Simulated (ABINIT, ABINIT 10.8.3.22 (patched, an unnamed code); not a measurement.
## BaLiF3 (Pm-3m): bands and cutoff in G0W0 with ABINIT

Aim: raise bands and screening cutoff together for BaLiF3 (Pm-3m) and follow gap and time.

Calculated with ABINIT 10.8.3.22 (patched build); LDA and many-body steps on it, plane waves.

## 1. Set-up

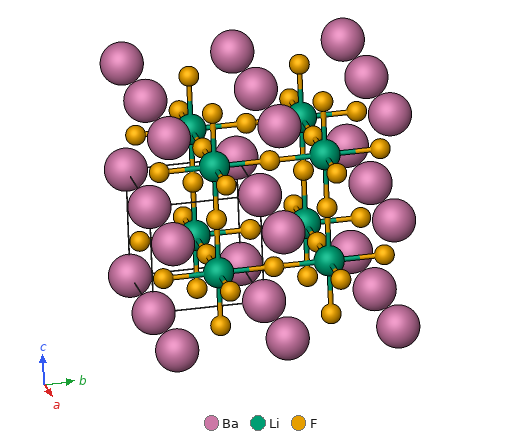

The starting structure, seen slightly off an axis (barium pink, lithium teal, fluorine orange). 2×2×2 cells are drawn. Some periodic images of atoms are drawn too.

The cell and positions are those that the Materials Project relaxed with its own functionals (PBE, PBE+U or r2SCAN), kept fixed. Spin-orbit coupling is left out unless a step names it.

## 2. Empty states on the mesh, 2×2×2 mesh, 132 bands

This step: ABINIT 10.8.3.22 (patched build); DFT, LDA, plane waves, norm-conserving pseudopotentials.

The sums over transitions need many empty states on a uniform mesh; this step solves for them.

Contents of run.abi:

```
acell 3*1.0 Angstrom
rprim 
  3.988581640000 0.000000000000 0.000000000000
  0.000000000000 3.988581640000 0.000000000000
  0.000000000000 0.000000000000 3.988581640000
ntypat 3
znucl 56 3 9
natom 5
typat 1 2 3 3 3
xred 
  0.000000000000 0.000000000000 0.000000000000
  0.500000000000 0.500000000000 0.500000000000
  0.000000000000 0.500000000000 0.500000000000
  0.500000000000 0.500000000000 0.000000000000
  0.500000000000 0.000000000000 0.500000000000
pp_dirpath "pseudos"
pseudos "Ba.upf, Li.upf, F.upf"
ecut 36
ngkpt 2 2 2
nshiftk 1
shiftk 0 0 0
kptopt 1
chksymbreak 0
iscf -2
irdden 1
istwfk *1
nband 132
nbdbuf 12
tolwfr 1e-09
nstep 60
prtvol 0
indata_prefix "in"
outdata_prefix "out"
tmpdata_prefix "tmp"
```

Launch:

```bash
> abinit run.abi > log
```

Numbers of over 12 decimals in the logs are rounded to 6 here.

The program printed:

```text
.Version 10.8.3.22 of ABINIT. v10.8.2 released Aug 2026.

 Symmetries : space group Pm -3 m (#221); Bravais cP (primitive cubic)
[... echo of the input left out ...]
== DATASET  1 ==================================================================
-   mpi_nproc: 1, omp_nthreads: -1 (-1 if OMP is not activated)

--- !DatasetInfo
iteration_state: {dtset: 1, }
dimensions: {natom: 5, nkpt: 4, mband: 132, nsppol: 1, nspinor: 1, nspden: 1, mpw: 4468, }
cutoff_energies: {ecut:  36.0, pawecutdg:  -1.0, }
[...]
2.80695    2.80695    2.80695    2.81625    2.81625    2.81625    2.87280    2.87280
   2.87280    2.92616    2.92616    2.92616    2.97024    2.97025    3.00937    3.00987
   3.02091    3.02134    3.02390    3.02416
 prteigrs : prtvol=0 or 1, do not print more k-points.

== END DATASET(S) ==============================================================
================================================================================

 -outvars: echo values of variables after computation  --------
            nband         132
             nkpt           4
          spgroup         221
 [... the other variables as echoed above ...]

 Calculation completed.
```

Run time: 2 min. Hardware: 1 MPI rank of Arm Neoverse V1, shared host; peak memory 0.11 GiB.

This step gave:

```yaml
gap: 6.550 eV
k_of_the_valence_top: 0, 0, 0
k_of_the_conduction_bottom: 0, 0, 0
least_direct_gap: 6.550 eV
k_points_computed: 4
lowest_point_of_the_top_converged_band_above_the_valence_top: 73.5954 eV
```

On this mesh the gap is 6.550 eV.

The density comes from a self-consistent run that is not shown.

## 3. Screening, 2×2×2 mesh, 29 bands, screening to 62.6 eV

The RPA dielectric matrix is built and inverted for each q.

This step: RPA screening on LDA, plane waves, norm-conserving pseudopotentials.

Changes to run.abi since step 2:

```diff
@@ -23,10 +23,11 @@
 chksymbreak 0
-iscf -2
-irdden 1
 istwfk *1
-nband 132
-nbdbuf 12
-tolwfr 1e-09
-nstep 60
-prtvol 0
+occopt 1
+irdwfk 1
+optdriver 3
+nband 29
+ecuteps 2.3
+inclvkb 2
+awtr 1
+symchi 1
 indata_prefix "in"
```

Launch:

```bash
> abinit run.abi > log
```

The program printed:

```text
.Version 10.8.3.22 of ABINIT. v10.8.2 released Aug 2026.

 Symmetries : space group Pm -3 m (#221); Bravais cP (primitive cubic)
[... echo of the input left out ...]
== DATASET  1 ==================================================================
-   mpi_nproc: 1, omp_nthreads: -1 (-1 if OMP is not activated)

--- !DatasetInfo
iteration_state: {dtset: 1, }
dimensions: {natom: 5, nkpt: 4, mband: 29, nsppol: 1, nspinor: 1, nspden: 1, mpw: 4468, }
cutoff_energies: {ecut:  36.0, pawecutdg:  -1.0, }
electrons: {nelect:   3.40000000E+01, charge:   0.00000000E+00, occopt:   1.00000000E+00, tsmear:   1.00000000E-02, }

 SCREENING: Calculation of the susceptibility and dielectric matrices

 Based on a program developped by R.W. Godby, V. Olevano, G. Onida, and L. Reining.
 Incorporated in ABINIT by V. Olevano, G.-M. Rignanese, and M. Torrent.
.Using double precision arithmetic ; gwpc =  8

[... cell and pseudopotentials left out ...]
--------------------------------------------------------------------------------

 ==== K-mesh for the wavefunctions ====
 Number of points in the irreducible wedge :     4
[... list of points left out ...]
 Together with 48 symmetry operations and time-reversal symmetry
 yields     8 points in the full Brillouin Zone.

 ==== Q-mesh for the screening function ====
 Number of points in the irreducible wedge :     4
[... list of points left out ...]
 Together with 48 symmetry operations and time-reversal symmetry
 yields     8 points in the full Brillouin Zone.

 setmesh: FFT mesh size selected  =    25x   25x   25
          total number of points  =        15625

 vcoul_init : cutoff-mode = AUXILIARY_FUNCTION
 q-points for optical limit:   1
     1)      0.000010    0.000020    0.000030

- screening: taking advantage of time-reversal symmetry
- Maximum band index for partially occupied states nbvw = 17
- Remaining bands to be divided among processors   nbcw = 12
- Number of bands treated by each node ~12

 Number of electrons calculated from density =   34.0000; Expected =   34.0000
 average of density, n =  0.079401
 r_s =    1.4433
 omega_plasma =   27.1812 [eV]

 calculating chi0 at frequencies [eV] :
  1    0.000000E+00    0.000000E+00
  2    0.000000E+00    2.718123E+01

--------------------------------------------------------------------------------
  q-point number  1        q = ( 0.000000, 0.000000, 0.000000) [r.l.u.]
--------------------------------------------------------------------------------
[... chi0 elements left out ...]
 For q-point:  0.000010 0.000020 0.000030
  dielectric constant =   2.5032
  dielectric constant without local fields =   2.6655

  Average fulfillment of the sum rule on Im[epsilon] for q-point    1 :     15.71  [%]
[... wings left out ...]
  q-point number  2        q = ( 0.500000, 0.000000, 0.000000) [r.l.u.]
--------------------------------------------------------------------------------
[... chi0 elements left out ...]
  Average fulfillment of the sum rule on Im[epsilon] for q-point    2 :     25.61  [%]

 [... 2 further q-points ...]
```

Wall time 7.8 s (1 MPI rank); peak memory 0.18 GiB.

Numbers from this step:

- ε∞ with local fields, on this mesh, along the program's q direction: 2.503
- the same without local fields: 2.666
- plasma frequency: 27.18 eV
- plane waves in the screening matrix: 81

Local fields lower ε∞ by 6 %. On a Γ-centred mesh this coarse the value itself is usually too large, while a short band sum pulls it down.

## 4. 29 bands, 62.6 eV

The self-energy is evaluated for the states that the input lists, and the levels follow from it, in one-shot runs by the linearised quasiparticle equation.

This step: G0W0 on LDA, plane waves, norm-conserving pseudopotentials.

Changes to run.abi since step 3:

```diff
@@ -26,8 +26,15 @@
 irdwfk 1
-optdriver 3
+optdriver 4
 nband 29
+gwcalctyp 0
+ecutsigx 36
+symsigma 1
+nkptgw 1
+kptgw 
+  0.0000000000 0.0000000000 0.0000000000
+bdgw 
+  15 19
 ecuteps 2.3
-inclvkb 2
-awtr 1
-symchi 1
+irdscr 1
+ppmodel 1
 indata_prefix "in"
```

Launch:

```bash
> abinit run.abi > log
```

The program printed:

```text
.Version 10.8.3.22 of ABINIT. v10.8.2 released Aug 2026.

 Symmetries : space group Pm -3 m (#221); Bravais cP (primitive cubic)
[... echo of the input left out ...]
== DATASET  1 ==================================================================
-   mpi_nproc: 1, omp_nthreads: -1 (-1 if OMP is not activated)

--- !DatasetInfo
iteration_state: {dtset: 1, }
dimensions: {natom: 5, nkpt: 4, mband: 29, nsppol: 1, nspinor: 1, nspden: 1, mpw: 4468, }
cutoff_energies: {ecut:  36.0, pawecutdg:  -1.0, }
electrons: {nelect:   3.40000000E+01, charge:   0.00000000E+00, occopt:   1.00000000E+00, tsmear:   1.00000000E-02, }

 SIGMA: Calculation of the GW corrections

 Based on a program developped by R.W. Godby, V. Olevano, G. Onida, and L. Reining.
 Incorporated in ABINIT by V. Olevano, G.-M. Rignanese, and M. Torrent.
.Using double precision arithmetic ; gwpc =  8

[... cell and pseudopotentials left out ...]
--------------------------------------------------------------------------------

 ==== K-mesh for the wavefunctions ====
 Number of points in the irreducible wedge :     4
[... list of points left out ...]
 Together with 48 symmetry operations and time-reversal symmetry
 yields     8 points in the full Brillouin Zone.

 ==== Q-mesh for screening function ====
 Number of points in the irreducible wedge :     4
[... list of points left out ...]
 Together with 48 symmetry operations and time-reversal symmetry
 yields     8 points in the full Brillouin Zone.

 vcoul_init : cutoff-mode = AUXILIARY_FUNCTION
 q-points for optical limit:   1
     1)      0.000010    0.000020    0.000030
 setmesh: FFT mesh size selected  =    45x   45x   45
          total number of points  =        91125

 Number of electrons calculated from density =   34.0000; Expected =   34.0000
 average of density, n =  0.079401
 r_s =    1.4433
 omega_plasma =   27.1812 [eV]

 === KS Band Gaps ===
  >>>> For spin  1
   Minimum direct gap =   6.5504 [eV], located at k-point      :   0.0000  0.0000  0.0000
   Fundamental gap    =   6.5504 [eV], Top of valence bands at :   0.0000  0.0000  0.0000
                                       Bottom of conduction at :   0.0000  0.0000  0.0000
 SIGMA fundamental parameters:
 PLASMON POLE MODEL  1
 number of plane-waves for SigmaX                 4385
 number of plane-waves for SigmaC and W             81
 number of plane-waves for wavefunctions          4385
 number of bands                                    29
 number of independent spin polarizations            1
 number of spinorial components                      1
 number of k-points in IBZ                           4
 number of q-points in IBZ                           4
 number of symmetry operations                      48
 number of k-points in BZ                            8
 number of q-points in BZ                            8
 number of frequencies for dSigma/dE                 9
 frequency step for dSigma/dE [eV]                0.25
 number of omega for Sigma on real axis              0
 max omega for Sigma on real axis  [eV]           0.00
 zcut for avoiding poles [eV]                     0.10

 EPSILON^-1 parameters (SCR file):
 dimension of the eps^-1 matrix on file             81
 dimension of the eps^-1 matrix used                81
 number of plane-waves for wavefunctions          4385
 number of bands                                    29
 number of q-points in IBZ                           4
 number of frequencies                               2
 number of real frequencies                          1
 number of imag frequencies                          1

 matrix elements of self-energy operator (all in [eV])

 Perturbative Calculation

--- !SelfEnergy_ee
iteration_state: {dtset: 1, }
kpoint     : [   0.000,    0.000,    0.000, ]
spin       : 1
KS_gap     :    6.550
QP_gap     :   11.193
Delta_QP_KS:    4.642
data: !SigmaeeData |
     Band     E0 <VxcDFT>   SigX SigC(E0)      Z dSigC/dE  Sig(E)    E-E0       E
       15   1.789 -22.500 -29.824   5.005   0.801  -0.248 -24.358  -1.858  -0.069
       16   1.789 -22.500 -29.824   5.005   0.801  -0.248 -24.358  -1.858  -0.069
       17   1.789 -22.500 -29.824   5.005   0.801  -0.248 -24.358  -1.858  -0.069
       18   8.340 -10.222  -4.967  -2.123   0.889  -0.125  -7.438   2.784  11.124
       19   8.340 -10.222  -4.967  -2.123   0.889  -0.125  -7.438   2.784  11.124

== END DATASET(S) ==============================================================
================================================================================

 -outvars: echo values of variables after computation  --------
           etotal      0.0000000000E+00
            nband          29
             nkpt           4
          spgroup         221
 [... the other variables as echoed above ...]

 Calculation completed.
```

It took 4.8 s on 1 MPI rank; peak memory 0.21 GiB.

This step gave:

```
G0W0 gap on the points computed              : 11.19 eV
starting gap on the mesh                     : 6.550 eV
k of the valence top                         : 0, 0, 0
k of the conduction bottom                   : 0, 0, 0
Z at the valence top                         : 0.801
Z at the conduction bottom                   : 0.889
least direct G0W0 gap on the computed points : 11.19 eV
```

The gap on the mesh goes from 6.55 eV to 11.19 eV, a correction of +4.64 eV.

## 5. Screening, 2×2×2 mesh, 59 bands, screening to 114.3 eV

This step: RPA screening on LDA, plane waves, norm-conserving pseudopotentials.

Changes to run.abi since step 4:

```diff
@@ -26,15 +26,8 @@
 irdwfk 1
-optdriver 4
-nband 29
-gwcalctyp 0
-ecutsigx 36
-symsigma 1
-nkptgw 1
-kptgw 
-  0.0000000000 0.0000000000 0.0000000000
-bdgw 
-  15 19
-ecuteps 2.3
-irdscr 1
-ppmodel 1
+optdriver 3
+nband 59
+ecuteps 4.2
+inclvkb 2
+awtr 1
+symchi 1
 indata_prefix "in"
```

Launch:

```bash
> abinit run.abi > log
```

The program printed:

```text
.Version 10.8.3.22 of ABINIT. v10.8.2 released Aug 2026.

 Symmetries : space group Pm -3 m (#221); Bravais cP (primitive cubic)
[... echo of the input left out ...]
== DATASET  1 ==================================================================
-   mpi_nproc: 1, omp_nthreads: -1 (-1 if OMP is not activated)

--- !DatasetInfo
iteration_state: {dtset: 1, }
dimensions: {natom: 5, nkpt: 4, mband: 59, nsppol: 1, nspinor: 1, nspden: 1, mpw: 4468, }
cutoff_energies: {ecut:  36.0, pawecutdg:  -1.0, }
electrons: {nelect:   3.40000000E+01, charge:   0.00000000E+00, occopt:   1.00000000E+00, tsmear:   1.00000000E-02, }

 SCREENING: Calculation of the susceptibility and dielectric matrices

 Based on a program developped by R.W. Godby, V. Olevano, G. Onida, and L. Reining.
 Incorporated in ABINIT by V. Olevano, G.-M. Rignanese, and M. Torrent.
.Using double precision arithmetic ; gwpc =  8

[... cell and pseudopotentials left out ...]
--------------------------------------------------------------------------------

 ==== K-mesh for the wavefunctions ====
 Number of points in the irreducible wedge :     4
[... list of points left out ...]
 Together with 48 symmetry operations and time-reversal symmetry
 yields     8 points in the full Brillouin Zone.

 ==== Q-mesh for the screening function ====
 Number of points in the irreducible wedge :     4
[... list of points left out ...]
 Together with 48 symmetry operations and time-reversal symmetry
 yields     8 points in the full Brillouin Zone.

 setmesh: FFT mesh size selected  =    27x   27x   27
          total number of points  =        19683

 vcoul_init : cutoff-mode = AUXILIARY_FUNCTION
 q-points for optical limit:   1
     1)      0.000010    0.000020    0.000030

- screening: taking advantage of time-reversal symmetry
- Maximum band index for partially occupied states nbvw = 17
- Remaining bands to be divided among processors   nbcw = 42
- Number of bands treated by each node ~42

 Number of electrons calculated from density =   34.0000; Expected =   34.0000
 average of density, n =  0.079401
 r_s =    1.4433
 omega_plasma =   27.1812 [eV]

 calculating chi0 at frequencies [eV] :
  1    0.000000E+00    0.000000E+00
  2    0.000000E+00    2.718123E+01

--------------------------------------------------------------------------------
  q-point number  1        q = ( 0.000000, 0.000000, 0.000000) [r.l.u.]
--------------------------------------------------------------------------------
[... chi0 elements left out ...]
 For q-point:  0.000010 0.000020 0.000030
  dielectric constant =   2.6748
  dielectric constant without local fields =   2.8891

  Average fulfillment of the sum rule on Im[epsilon] for q-point    1 :     39.31  [%]
[... wings left out ...]
  q-point number  2        q = ( 0.500000, 0.000000, 0.000000) [r.l.u.]
--------------------------------------------------------------------------------
[... chi0 elements left out ...]
  Average fulfillment of the sum rule on Im[epsilon] for q-point    2 :     49.35  [%]

 [... 2 further q-points ...]
```

Run time: 23 s. Hardware: 1 MPI rank; peak memory 0.19 GiB.

This step gave:

```yaml
eps_infinity_with_local_fields_on_this_mesh_along_the_program_s_q_direction: 2.675
the_same_without_local_fields: 2.889
plasma_frequency: 27.18 eV
plane_waves_in_the_screening_matrix: 179
```

## 6. 59 bands, 114.3 eV

This step: G0W0 on LDA, plane waves, norm-conserving pseudopotentials.

Changes to run.abi since step 5:

```diff
@@ -26,8 +26,15 @@
 irdwfk 1
-optdriver 3
+optdriver 4
 nband 59
+gwcalctyp 0
+ecutsigx 36
+symsigma 1
+nkptgw 1
+kptgw 
+  0.0000000000 0.0000000000 0.0000000000
+bdgw 
+  15 19
 ecuteps 4.2
-inclvkb 2
-awtr 1
-symchi 1
+irdscr 1
+ppmodel 1
 indata_prefix "in"
```

Launch:

```bash
> abinit run.abi > log
```

The program printed:

```text
.Version 10.8.3.22 of ABINIT. v10.8.2 released Aug 2026.

 Symmetries : space group Pm -3 m (#221); Bravais cP (primitive cubic)
[... echo of the input left out ...]
== DATASET  1 ==================================================================
-   mpi_nproc: 1, omp_nthreads: -1 (-1 if OMP is not activated)

--- !DatasetInfo
iteration_state: {dtset: 1, }
dimensions: {natom: 5, nkpt: 4, mband: 59, nsppol: 1, nspinor: 1, nspden: 1, mpw: 4468, }
cutoff_energies: {ecut:  36.0, pawecutdg:  -1.0, }
electrons: {nelect:   3.40000000E+01, charge:   0.00000000E+00, occopt:   1.00000000E+00, tsmear:   1.00000000E-02, }

 SIGMA: Calculation of the GW corrections

 Based on a program developped by R.W. Godby, V. Olevano, G. Onida, and L. Reining.
 Incorporated in ABINIT by V. Olevano, G.-M. Rignanese, and M. Torrent.
.Using double precision arithmetic ; gwpc =  8

[... cell and pseudopotentials left out ...]
--------------------------------------------------------------------------------

 ==== K-mesh for the wavefunctions ====
 Number of points in the irreducible wedge :     4
[... list of points left out ...]
 Together with 48 symmetry operations and time-reversal symmetry
 yields     8 points in the full Brillouin Zone.

 ==== Q-mesh for screening function ====
 Number of points in the irreducible wedge :     4
[... list of points left out ...]
 Together with 48 symmetry operations and time-reversal symmetry
 yields     8 points in the full Brillouin Zone.

 vcoul_init : cutoff-mode = AUXILIARY_FUNCTION
 q-points for optical limit:   1
     1)      0.000010    0.000020    0.000030
 setmesh: FFT mesh size selected  =    45x   45x   45
          total number of points  =        91125

 Number of electrons calculated from density =   34.0000; Expected =   34.0000
[...]
number of q-points in IBZ                           4
 number of symmetry operations                      48
 number of k-points in BZ                            8
 number of q-points in BZ                            8
 number of frequencies for dSigma/dE                 9
 frequency step for dSigma/dE [eV]                0.25
 number of omega for Sigma on real axis              0
 max omega for Sigma on real axis  [eV]           0.00
 zcut for avoiding poles [eV]                     0.10

 EPSILON^-1 parameters (SCR file):
 dimension of the eps^-1 matrix on file            179
 dimension of the eps^-1 matrix used               179
 number of plane-waves for wavefunctions          4385
 number of bands                                    59
 number of q-points in IBZ                           4
 number of frequencies                               2
 number of real frequencies                          1
 number of imag frequencies                          1

 matrix elements of self-energy operator (all in [eV])

 Perturbative Calculation

--- !SelfEnergy_ee
iteration_state: {dtset: 1, }
kpoint     : [   0.000,    0.000,    0.000, ]
spin       : 1
KS_gap     :    6.550
QP_gap     :    9.999
Delta_QP_KS:    3.448
data: !SigmaeeData |
     Band     E0 <VxcDFT>   SigX SigC(E0)      Z dSigC/dE  Sig(E)    E-E0       E
       15   1.789 -22.500 -29.824   5.468   0.805  -0.242 -23.995  -1.495   0.295
       16   1.789 -22.500 -29.824   5.468   0.805  -0.242 -23.995  -1.495   0.295
       17   1.789 -22.500 -29.824   5.468   0.805  -0.242 -23.995  -1.495   0.295
       18   8.340 -10.222  -4.967  -3.034   0.879  -0.137  -8.269   1.954  10.293
       19   8.340 -10.222  -4.967  -3.034   0.879  -0.137  -8.269   1.954  10.293

== END DATASET(S) ==============================================================
================================================================================

 -outvars: echo values of variables after computation  --------
           etotal      0.0000000000E+00
            nband          59
             nkpt           4
          spgroup         221
 [... the other variables as echoed above ...]

 Calculation completed.
```

It took 6.6 s on 1 MPI rank; peak memory 0.22 GiB.

This step gave:

```
G0W0 gap on the points computed              : 9.998 eV
starting gap on the mesh                     : 6.550 eV
k of the valence top                         : 0, 0, 0
k of the conduction bottom                   : 0, 0, 0
Z at the valence top                         : 0.805
Z at the conduction bottom                   : 0.879
least direct G0W0 gap on the computed points : 9.998 eV
```

Against G0W0 in ABINIT (2×2×2 mesh, 29 bands, screening to 62.6 eV, Godby-Needs plasmon pole), the gap moves by −1.195 eV.

(Part 1 of 2 ends here.)

[Paths, hosts, dates, memory and timing lines, banners, echoed tables and standing remarks are left out of the program output.]

[Logs are printed without paths, hosts, clocks, repeated set-up lines and the standing remarks that a program may print on its own settings, such as how far it seeks lower states.]

[Runs of the session that timed out or met a known fault of the program may be left out.]

[Hosts, paths, dates, database ids (printed as entryN), source tags and the programs' standing remarks are cut or masked in the printed files.]

[G0W0 gaps are taken among the corrected bands and points alone; a level outside them can change the order at an edge.]

[Where the unnamed code stands beside ABINIT at settings called matched, ABINIT's density can come from a denser mesh and the files from another edition; pairs whose starting gaps differed by over 0.03 eV were left out, so agreement reads better than it is.]
